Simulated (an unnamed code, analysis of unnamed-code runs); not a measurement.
**V_Li in LiTaF6 (R-3), charge −1**

Aim: the structure, spin and electronic states of V_Li in LiTaF6 (R-3) with charge −1. The model is a cell of 64 host atoms with 1 Li taken out.

Main program and level: unnamed code; plane-wave PAW DFT, PBEsol; relaxation and single points of a defect supercell at fixed charge in a uniform background.

**1. Set-up**

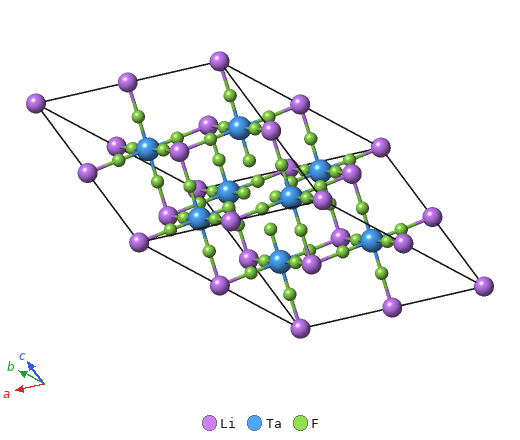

The starting structure, seen from a free direction (lithium purple, tantalum blue, fluorine green). Bonds to atoms that aren't drawn are left out. Some periodic images of atoms are drawn too.

The cell holds 63 atoms: 7 Li, 8 Ta and 48 F. Its edges and angles: a = 11.134 Å, b = 11.134 Å, c = 11.134 Å, α = 60.0°, β = 60.0°, γ = 60.0°. It derives from LiTaF6 (space group R-3). Nearest the centre at fractional (0.250, 0.750, 0.750): F28 at 2.03 Å, F30 at 2.03 Å, F29 at 2.03 Å, F26 at 2.03 Å, F31 at 2.03 Å, F27 at 2.03 Å, Ta2 at 3.94 Å, Ta49 at 3.94 Å. The cell carries charge −1.

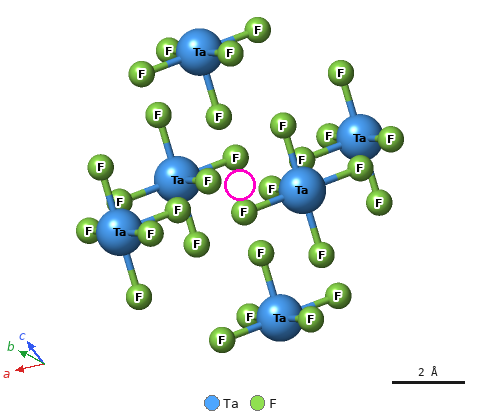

The atoms within 5 Å of the centre. A ring marks the centre wherever it is empty.

Known beforehand: the electronic dielectric constant, 2.05, and the static one, 6.02, from a response run on this crystal (DFPT, PBEsol) at that run's own cell.

The cell's shortest repeat is 11.1 Å.

**2. Geometry, PBEsol**

Random displacements of about 0.05 Å break the site symmetry at the start, so that the relaxation can reach a distorted minimum if there is one. Forces are taken at the zone centre alone. The cell holds 1 electron more than the neutral one, with a uniform background that keeps it neutral on the whole.

The input, qm1.relax_smeared/input.yaml:

```yaml
crystal:
  lattice:
    - [5.56337654, 3.21201698, 9.09339948]
    - [-5.56337654, 3.21201698, 9.09339948]
    - [0.0, -6.42403385, 9.09339952]
  atoms:
    - { symbol: Li, position: [0.25, 0.25, 0.25] }
    - { symbol: Ta, position: [0.0, 0.0, 0.0] }
    - { symbol: F, position: [0.37582076, 0.12111146, 0.38199118] }
    - { symbol: F, position: [0.12111146, 0.38199118, 0.37582076] }
    - { symbol: F, position: [0.38199118, 0.37582076, 0.12111146] }
    - { symbol: F, position: [0.12417924, 0.37888854, 0.11800882] }
    - { symbol: F, position: [0.37888854, 0.11800882, 0.12417924] }
    - { symbol: F, position: [0.11800882, 0.12417924, 0.37888854] }
    - { symbol: Li, position: [0.25, 0.25, 0.75] }
    - { symbol: Ta, position: [0.0, 0.0, 0.5] }
    - { symbol: F, position: [0.37582076, 0.12111146, 0.88199118] }
    - { symbol: F, position: [0.12111146, 0.38199118, 0.87582076] }
    - { symbol: F, position: [0.38199118, 0.37582076, 0.62111146] }
    - { symbol: F, position: [0.12417924, 0.37888854, 0.61800882] }
    - { symbol: F, position: [0.37888854, 0.11800882, 0.62417924] }
    - { symbol: F, position: [0.11800882, 0.12417924, 0.87888854] }
    - { symbol: Li, position: [0.25, 0.75, 0.25] }
    - { symbol: Ta, position: [0.0, 0.5, 0.0] }
    - { symbol: F, position: [0.37582076, 0.62111146, 0.38199118] }
    - { symbol: F, position: [0.12111146, 0.88199118, 0.37582076] }
    - { symbol: F, position: [0.38199118, 0.87582076, 0.12111146] }
    - { symbol: F, position: [0.12417924, 0.87888854, 0.11800882] }
    - { symbol: F, position: [0.37888854, 0.61800882, 0.12417924] }
    - { symbol: F, position: [0.11800882, 0.62417924, 0.37888854] }
    - { symbol: Ta, position: [0.0, 0.5, 0.5] }
    - { symbol: F, position: [0.37582076, 0.62111146, 0.88199118] }
    - { symbol: F, position: [0.12111146, 0.88199118, 0.87582076] }
    - { symbol: F, position: [0.38199118, 0.87582076, 0.62111146] }
    - { symbol: F, position: [0.12417924, 0.87888854, 0.61800882] }
    - { symbol: F, position: [0.37888854, 0.61800882, 0.62417924] }
    - { symbol: F, position: [0.11800882, 0.62417924, 0.87888854] }
    - { symbol: Li, position: [0.75, 0.25, 0.25] }
    - { symbol: Ta, position: [0.5, 0.0, 0.0] }
    - { symbol: F, position: [0.87582076, 0.12111146, 0.38199118] }
    - { symbol: F, position: [0.62111146, 0.38199118, 0.37582076] }
    - { symbol: F, position: [0.88199118, 0.37582076, 0.12111146] }
    - { symbol: F, position: [0.62417924, 0.37888854, 0.11800882] }
    - { symbol: F, position: [0.87888854, 0.11800882, 0.12417924] }
    - { symbol: F, position: [0.61800882, 0.12417924, 0.37888854] }
    - { symbol: Li, position: [0.75, 0.25, 0.75] }
    - { symbol: Ta, position: [0.5, 0.0, 0.5] }
    - { symbol: F, position: [0.87582076, 0.12111146, 0.88199118] }
    - { symbol: F, position: [0.62111146, 0.38199118, 0.87582076] }
    - { symbol: F, position: [0.88199118, 0.37582076, 0.62111146] }
    - { symbol: F, position: [0.62417924, 0.37888854, 0.61800882] }
    - { symbol: F, position: [0.87888854, 0.11800882, 0.62417924] }
    - { symbol: F, position: [0.61800882, 0.12417924, 0.87888854] }
    - { symbol: Li, position: [0.75, 0.75, 0.25] }
    - { symbol: Ta, position: [0.5, 0.5, 0.0] }
    - { symbol: F, position: [0.87582076, 0.62111146, 0.38199118] }
    - { symbol: F, position: [0.62111146, 0.88199118, 0.37582076] }
    - { symbol: F, position: [0.88199118, 0.87582076, 0.12111146] }
    - { symbol: F, position: [0.62417924, 0.87888854, 0.11800882] }
    - { symbol: F, position: [0.87888854, 0.61800882, 0.12417924] }
    - { symbol: F, position: [0.61800882, 0.62417924, 0.37888854] }
    - { symbol: Li, position: [0.75, 0.75, 0.75] }
    - { symbol: Ta, position: [0.5, 0.5, 0.5] }
    - { symbol: F, position: [0.87582076, 0.62111146, 0.88199118] }
    - { symbol: F, position: [0.62111146, 0.88199118, 0.87582076] }
    - { symbol: F, position: [0.88199118, 0.87582076, 0.62111146] }
    - { symbol: F, position: [0.62417924, 0.87888854, 0.61800882] }
    - { symbol: F, position: [0.87888854, 0.61800882, 0.62417924] }
    - { symbol: F, position: [0.61800882, 0.62417924, 0.87888854] }
  host:
    repeats: [2, 2, 2]
    atoms:
      - { symbol: Li, position: [0.5, 0.5, 0.5] }
      - { symbol: Ta, position: [0.0, 0.0, 0.0] }
      # ... 6 more atoms of the perfect host
total_charge: -1
basis:
  ecutwfc: 420
  xc_grid: 2
hamiltonian:
  xc: pbesol
kpoints:
  mp_grid: { grid: [1, 1, 1] }
scf:
  occupations: { method: fermi_dirac, width: 0.01 }
  max_iter: 80
output:
  forces: true
  charged_corrections:
    epsilon: 2.05
    static_epsilon: 6.02
    defect_position: [0.25, 0.75, 0.75]
relax:
  f_tol: 0.01
  max_steps: 80
  random_displacement: { amplitude: 0.05, seed: 9351 }
checkpoint:
  write: "../qm1.relax_smeared.run"
  compress: false
  write_wavefunctions: true
  write_every: 100000
```

Started as:

```sh
$ dft run input.yaml --threads 4 --pin off --max-ram 7536MiB --backend cpu --events-out ev --progress --plain --runs-dir out
```

Numbers of over 12 decimals in the logs are rounded to 6 here.

The program printed:

```text
[... repeated set-up lines and file paths are left out, and long positions are rounded to six places ...]
Engine: dft, aarch64-unknown-linux-gnu
Pseudopotentials: kind: paw
Pseudopotential: Li, paw, valence charge 3, recommended cutoff 420 eV (normal), Li.paw
Pseudopotential: Ta, paw, valence charge 13, recommended cutoff 420 eV (normal), Ta.paw
Pseudopotential: F, paw, valence charge 7, recommended cutoff 420 eV (normal), F.paw
Functional definition: PBEsol
  exchange = pbesol_x
  correlation = pbesol_c
Crystal: 63 atoms, lattice volume = 974.976 Å³
Basis set: ecut = 420 eV, 19063 PW (Γ), exchange–correlation on 150×150×150 points (8 copies of the dense FFT grid, shifted against one another)
Bands: 294, of which v1, the nominal top of the filled ones, is band 231 counted from 1 (230 counted from 0)
Symmetry: 1 space group operations
k-points: 1
Non-local potential: Li, projectors of the file, l = 0: 3, l = 1: 2, l = 2: 1
Non-local potential: Ta, projectors of the file, l = 0: 3, l = 1: 2, l = 2: 2, l = 3: 1
Non-local potential: F, projectors of the file, l = 0: 2, l = 1: 2, l = 2: 1
PAW form: soft (Blöchl's): semilocal exchange-correlation on the pseudo side does not see the compensation charge
PAW frozen core: Ta, regenerated for the run's functional, and the local potential with it (the file was generated under x = pbe(κ = 0.804, μ = 0.219515), c = pbe(β = 0.066725))
PAW frozen core: F, regenerated for the run's functional, and the local potential with it (the file was generated under x = pbe(κ = 0.804, μ = 0.219515), c = pbe(β = 0.066725))
PAW one-centre angular grid: Li, 110 points (default); XC on 64 Gauss nodes
PAW one-centre angular grid: Ta, 590 points (default); XC on 64 Gauss nodes
PAW one-centre angular grid: F, 110 points (default); XC on 64 Gauss nodes
Initial density: superposition of atomic densities (neutral atoms scaled as one to the charged cell's electrons: chi_scale 0, normalization atom), corrected by the library's trained network
Initial wavefunctions: pseudopotential atomic-orbital guess
Functional: x = pbesol(κ = 0.804, μ = 0.123457), c = pbesol(β = 0.046)
SCF iter   1: F=—  HF=-118360.074484 eV  |F-HF|=—  |Δ(HF+E_count)|=         —  Δρ=1.73e-2  dr2=1.83e0  ethr=1.77e-3  ⟨swp⟩=5.0  Hψ=1006  notcnv=0  defer=38
preconditioner: auto → Resta (q_TF=auto, 2.409 Å⁻¹)  ε∞=3.3  [insulator: Δε(μ)=4.996 eV  Ē_g=15.446 eV  σ=0.010 eV  W_gap=1.00  n_scr=258 (ndim 8)  ℏωp=23.3 eV  f_vac=0.288  D(μ)=0.00/eV (n_scr^D=0)  ε∞_Penn≈3.3]
SCF iter   2: F=—  HF=-118359.596547 eV  |F-HF|=—  |Δ(HF+E_count)|=   4.78e-1  Δρ=3.85e-3  dr2=1.35e-1  ethr=3.95e-4  ⟨swp⟩=2.0  Hψ=487  notcnv=0  defer=57
SCF iter   3: F=—  HF=-118359.565989 eV  |F-HF|=—  |Δ(HF+E_count)|=   3.06e-2  Δρ=1.17e-3  dr2=1.60e-2  ethr=2.92e-5  ⟨swp⟩=3.0  Hψ=393  notcnv=0  defer=57
SCF iter   4: F=—  HF=-118359.560977 eV  |F-HF|=—  |Δ(HF+E_count)|=   5.01e-3  Δρ=5.26e-4  dr2=2.80e-3  ethr=3.46e-6  ⟨swp⟩=3.0  Hψ=469  notcnv=0  defer=57
SCF iter   5: F=—  HF=-118359.560308 eV  |F-HF|=—  |Δ(HF+E_count)|=   6.69e-4  Δρ=2.49e-4  dr2=7.15e-4  ethr=6.06e-7  ⟨swp⟩=2.0  Hψ=398  notcnv=0  defer=57
SCF iter   6: F=—  HF=-118359.562133 eV  |F-HF|=—  |Δ(HF+E_count)|=   1.83e-3  Δρ=7.85e-5  dr2=9.03e-5  ethr=1.55e-7  ⟨swp⟩=2.0  Hψ=440  notcnv=0  defer=57
SCF iter   7: F=—  HF=-118359.562134 eV  |F-HF|=—  |Δ(HF+E_count)|=   1.02e-6  Δρ=6.24e-5  dr2=3.12e-5  ethr=1.95e-8  ⟨swp⟩=2.0  Hψ=422  notcnv=0  defer=57
SCF iter   8: F=-118359.562131 eV  HF=-118359.562131 eV  |F-HF|=4.47e-8  |Δ(HF+E_count)|=   3.59e-6  Δρ=1.06e-5  dr2=1.22e-6  ethr=5.41e-10  ⟨swp⟩=3.0  Hψ=1000  notcnv=0
SCF 1 converged in 8 iterations: F = -118359.562131 eV  dr2 = 1.22e-6
  greatest PAW one-centre occupation: 1.000 electrons in one spin orbital (limit 2), on the Ta atom at site 24 (counted from 0), in its partial waves of l = 0
relax step   1: F+E_penalty+E_count = -118359.56213058 eV  Δ(F+E_penalty+E_count) = +0.000e0 eV  max|allowed force component| = 3.536e0 eV/Å  Δτ_max = 0.0000 Å  (8 SCF iters, dr2 threshold 2.50e-6 eV, accepted)
[... the SCF cycles and remarks between the steps are left out from here to the last step ...]
relax step   2: F+E_penalty+E_count = -118360.84872529 eV  Δ(F+E_penalty+E_count) = -1.287e0 eV  max|allowed force component| = 1.002e0 eV/Å  Δτ_max = 0.0958 Å  (6 SCF iters, dr2 threshold 1.00e-4 eV, accepted)
relax step   3: F+E_penalty+E_count = -118360.99227765 eV  Δ(F+E_penalty+E_count) = -1.436e-1 eV  max|allowed force component| = 2.786e-2 eV/Å  Δτ_max = 0.0609 Å  (6 SCF iters, dr2 threshold 6.28e-5 eV, accepted)
relax step   4: F+E_penalty+E_count = -118360.99228406 eV  Δ(F+E_penalty+E_count) = -6.415e-6 eV  max|allowed force component| = 2.780e-2 eV/Å  Δτ_max = 0.0000 Å  (5 SCF iters, accepted)
relax step   5: F+E_penalty+E_count = -118361.00807091 eV  Δ(F+E_penalty+E_count) = -1.579e-2 eV  max|allowed force component| = 1.540e-2 eV/Å  Δτ_max = 0.1030 Å  (9 SCF iters, accepted)
relax step   6: F+E_penalty+E_count = -118361.01021061 eV  Δ(F+E_penalty+E_count) = -2.140e-3 eV  max|allowed force component| = 2.996e-2 eV/Å  Δτ_max = 0.0167 Å  (7 SCF iters, accepted)
relax step   7: F+E_penalty+E_count = -118361.01730416 eV  Δ(F+E_penalty+E_count) = -7.094e-3 eV  max|allowed force component| = 2.363e-1 eV/Å  Δτ_max = 0.1955 Å  (9 SCF iters, dr2 threshold 2.75e-7 eV, accepted)
relax step   8: F+E_penalty+E_count = -118361.02823545 eV  Δ(F+E_penalty+E_count) = -1.093e-2 eV  max|allowed force component| = 8.757e-2 eV/Å  Δτ_max = 0.0534 Å  (5 SCF iters, dr2 threshold 5.58e-5 eV, accepted)
relax step   9: F+E_penalty+E_count = -118361.03380716 eV  Δ(F+E_penalty+E_count) = -5.572e-3 eV  max|allowed force component| = 5.976e-3 eV/Å  Δτ_max = 0.0361 Å  (7 SCF iters, dr2 threshold 1.05e-6 eV, accepted)
relax step  10: F+E_penalty+E_count = -118361.03380717 eV  Δ(F+E_penalty+E_count) = -4.380e-9 eV  max|allowed force component| = 5.964e-3 eV/Å  Δτ_max = 0.0000 Å  (2 SCF iters, accepted)
relax step  11: F+E_penalty+E_count = -118361.03511159 eV  Δ(F+E_penalty+E_count) = -1.304e-3 eV  max|allowed force component| = 9.184e-3 eV/Å  Δτ_max = 0.0435 Å  (7 SCF iters, accepted)
SCF iter   1: F=—  HF=-118361.033400 eV  |F-HF|=—  |Δ(HF+E_count)|=         —  Δρ=4.54e-4  dr2=6.83e-4  ethr=6.90e-7  ⟨swp⟩=5.0  Hψ=702  notcnv=0  defer=56
SCF iter   2: F=—  HF=-118361.033332 eV  |F-HF|=—  |Δ(HF+E_count)|=   6.87e-5  Δρ=2.22e-4  dr2=1.38e-4  ethr=1.48e-7  ⟨swp⟩=1.0  Hψ=339  notcnv=0  defer=56
SCF iter   3: F=—  HF=-118361.033355 eV  |F-HF|=—  |Δ(HF+E_count)|=   2.36e-5  Δρ=7.66e-5  dr2=3.63e-5  ethr=2.98e-8  ⟨swp⟩=2.0  Hψ=448  notcnv=0  defer=56
SCF iter   4: F=—  HF=-118361.035242 eV  |F-HF|=—  |Δ(HF+E_count)|=   1.89e-3  Δρ=1.70e-5  dr2=1.96e-6  ethr=7.85e-9  ⟨swp⟩=2.0  Hψ=461  notcnv=0  defer=56
SCF iter   5: F=—  HF=-118361.035242 eV  |F-HF|=—  |Δ(HF+E_count)|=   4.93e-7  Δρ=6.13e-6  dr2=2.59e-7  ethr=4.25e-10  ⟨swp⟩=2.0  Hψ=448  notcnv=0  defer=56
SCF iter   6: F=-118361.035242 eV  HF=-118361.035242 eV  |F-HF|=6.21e-9  |Δ(HF+E_count)|=   1.95e-9  Δρ=2.45e-6  dr2=5.03e-8  ethr=2.16e-11  ⟨swp⟩=4.0  Hψ=895  notcnv=0
SCF 12 converged in 6 iterations: F = -118361.035242 eV  dr2 = 5.03e-8
relax step  12: F+E_penalty+E_count = -118361.03524214 eV  Δ(F+E_penalty+E_count) = -1.306e-4 eV  max|allowed force component| = 6.205e-3 eV/Å  Δτ_max = 0.0064 Å  (6 SCF iters, accepted)
NSCF: frozen V_eff on 1 k-points
the band table was solved once a step of the walk had ended and its energy, with any forces and stress, was formed, with the checks that follow a solve (1181 applications of the Hamiltonian). They found nothing against the state; [...]
SCF converged after 6 iterations
Free energy (F): -118361.035242 eV
Harris-Foulkes:  -118361.035242 eV  (|F-HF|=6.21e-9)
Internal energy: -118361.035242 eV  (E = F + TS)
E sigma→0 (E₀):  -118361.035242 eV
Fermi energy:    2.079252 eV
--- Per-component energies (eV) ---
  E_band       = -6007.866835
  E_kinetic    = 12916.441132
  E_local      = -47587.515063  (includes V_loc(G=0)·N_el)
  E_nonlocal   = 3444.961089
  E_hartree    = 17969.172465
  E_xc         = -5558.406974
  E_vxc        = -6557.619196  (∫ρ·V_xc dr)
  E_paw        = -75614.078761  (= ΣΔE_a)
  E_vpaw       = -4162.579561  (= ΣTr[D̂ρ^β])
  E_aug_tail   = 0.099307  (compensation charges beyond the density's cutoff)
  E_ewald      = -23935.454855
  E_core_change = 3.746418  (= ΣΔE_core)
  E_smearing   = -0.000000  (= −TS)
  E_closure    = 0.000000  (closes the sum)
  E_deformation_potential = -9.666166  (in the stress; not in F)
  Σ components = -118361.035242   (vs F -118361.035242, Δ=0.00e0)
--- Forces (eV/Å), atoms counted from 1 ---
  atom   1  Li     0.00006142    -0.00082250    -0.00006043
  atom   2  Ta     0.00181585     0.00253245     0.00103723
  [... 7 atoms left out ...]
  atom  10  Ta     0.00255294    -0.00190970     0.00223524
  [... 15 atoms left out ...]
  atom  26  F     -0.00116822     0.00026139     0.00154280
  atom  27  F      0.00065131     0.00029703    -0.00021690
  atom  28  F     -0.00057133     0.00156745     0.00185453
  atom  29  F      0.00165265    -0.00041564    -0.00197865
  atom  30  F     -0.00019814    -0.00041805    -0.00034904
  atom  31  F      0.00095067    -0.00056368    -0.00229353
  [... 9 atoms left out ...]
  atom  41  Ta     0.00506849    -0.00459111    -0.00465802
  [... 7 atoms left out ...]
  atom  49  Ta    -0.00372966    -0.00182488    -0.00330904
  [... 14 atoms left out ...]
  max |Σ_I F_I| component: 8.88e-6 eV/Å
--- Charged-cell corrections in eV (Makov–Payne, q = -1.000 e, ε = 6.020) ---
  F (periodic)     = -118361.035242  (uncorrected; the corrections below are reported, never added to it)
  E_corr1          = +0.348364  (monopole, q²α_M/2εL)
  F Makov-Payne    = -118360.686878  (F + E_corr1; no measured alignment; for a localised charge, not one spread in a band: unchecked)
  no potential alignment in this run, which stands beside a crystal: run the host's input off dft write-host-input, and read the two finished runs by dft place-levels (neither reads a slab, a wire or a sheet, whose cell leaves a vacuum)
--- Band table (eV) ---
  k-point 0: bands = ["-67.4746", "-67.4738", "-67.0252", "-67.0251", [... 286 left out ...] "12.1910", "12.1940", "12.1943", "12.2990"]
--- Relaxed structure (12 steps of the walk, 12 accepted, 0 SCFs on fresh bases) ---
  F+E_penalty+E_count = -118361.03524214 eV   max|allowed force component| = 6.205e-3 eV/Å
  atoms:
    - { symbol: Li, position: [0.250394, 0.249856, 0.249340] }
    - { symbol: Ta, position: [-1.3533327016612752e-5, 0.002700, -0.002652] }
    [... 7 atoms left out ...]
    - { symbol: Ta, position: [0.002366, 0.000334, 0.496566] }
    [... 15 atoms left out ...]
    - { symbol: F, position: [0.349570, 0.615037, 0.919303] }
    - { symbol: F, position: [0.117319, 0.919814, 0.848502] }
    - { symbol: F, position: [0.421237, 0.848267, 0.615433] }
    - { symbol: F, position: [0.151181, 0.884538, 0.579504] }
    - { symbol: F, position: [0.383471, 0.579825, 0.650233] }
    - { symbol: F, position: [0.079522, 0.651318, 0.883329] }
    [... 9 atoms left out ...]
    - { symbol: Ta, position: [0.503274, -0.002224, 0.498945] }
    [... 7 atoms left out ...]
    - { symbol: Ta, position: [0.498412, 0.499249, 0.002209] }
    [... 14 atoms left out ...]
```

Run time: 75 s. Hardware: 4 threads of Arm Neoverse V1, shared host; peak memory 1.3 GiB; 4.7 min of CPU time.

The steps of the relaxation:

```csv
step,energy less that of the first step (eV),largest force component (eV/Å)
1,0.0000,3.5364
2,-1.2866,1.0023
3,-1.4301,0.0279
4,-1.4302,0.0278
5,-1.4459,0.0154
6,-1.4481,0.0300
7,-1.4552,0.2363
8,-1.4661,0.0876
9,-1.4717,0.0060
10,-1.4717,0.0060
11,-1.4730,0.0092
12,-1.4731,0.0062
```

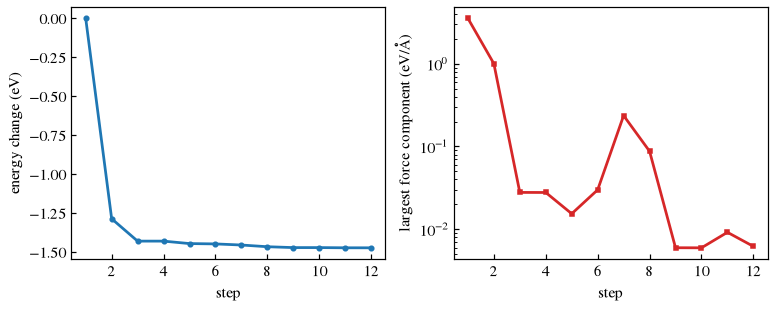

Energy and largest force along the relaxation.

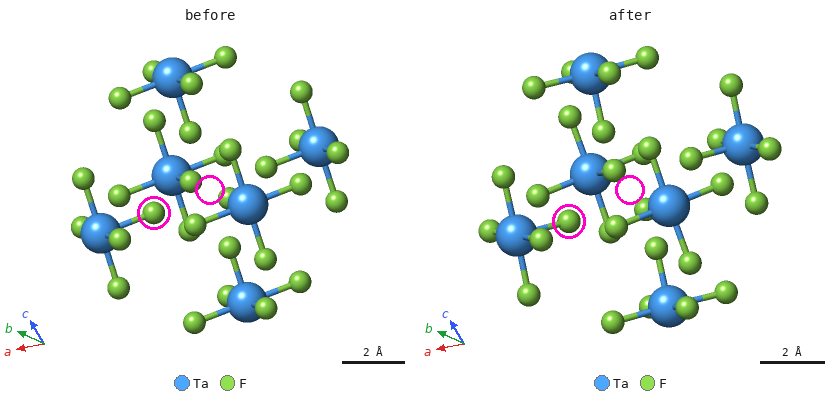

Before and after: the atoms that start within 5 Å of the centre. F28, which moves most, is ringed if it is among them. A ring with no atom in it marks the empty centre.

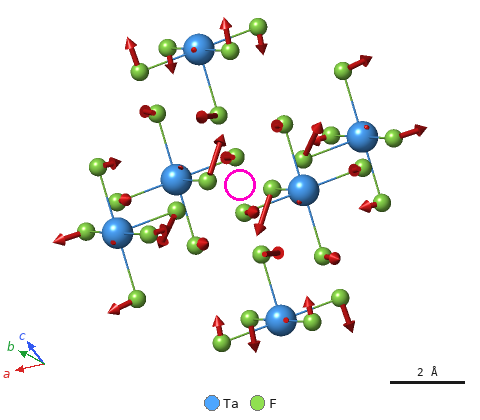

Displacements in the relaxation from the typed sites near the centre, exaggerated, the mean shift taken out; the longest in the cell stands for 0.38 Å. A ring marks the centre wherever it is empty.

The atoms that moved most (Å, from the sites as typed, ahead of the random displacement, the mean shift of all atoms taken out):

| atom | dx | dy | dz | length |
| --- | --- | --- | --- | --- |
| F28 | 0.368 | 0.070 | 0.059 | 0.379 |
| F31 | -0.368 | -0.069 | -0.059 | 0.379 |
| F27 | -0.235 | 0.280 | 0.065 | 0.371 |
| F30 | 0.235 | -0.280 | -0.065 | 0.371 |
| F26 | -0.115 | -0.348 | 0.049 | 0.370 |
| F29 | 0.116 | 0.348 | -0.049 | 0.370 |
| F13 | 0.174 | 0.088 | -0.148 | 0.245 |
| F16 | -0.174 | -0.088 | 0.148 | 0.245 |

The largest force component ends at 0.0062 eV/Å, within the tolerance of 0.01 eV/Å. The energy fell by 1.47 eV, counted from the randomly displaced start.

Neighbours of the ideal centre at the end:

```
atom  distance (Å)
 F27         2.149
 F26         2.151
 F31         2.156
 F29         2.157
 F28         2.160
 F30         2.160
 Ta2         3.936
Ta49         3.940
Ta18         3.941
Ta41         3.943
Ta10         3.944
Ta57         3.948
```

(Part 1 of 2 ends here.)

[Logs are printed without paths, hosts, clocks, repeated set-up lines and the standing remarks that a program may print on its own settings, such as how far it seeks lower states.]

[Hosts, paths, dates, database ids (printed as entryN), source tags and the programs' standing remarks are cut or masked in the printed files.]

[A defect's name tells the site on which it was built; relaxed atoms can leave that site.]

[For some hosts the program warned that the k-mesh of the response run may be too coarse for force constants and the static dielectric constant; such warnings are not shown here.]
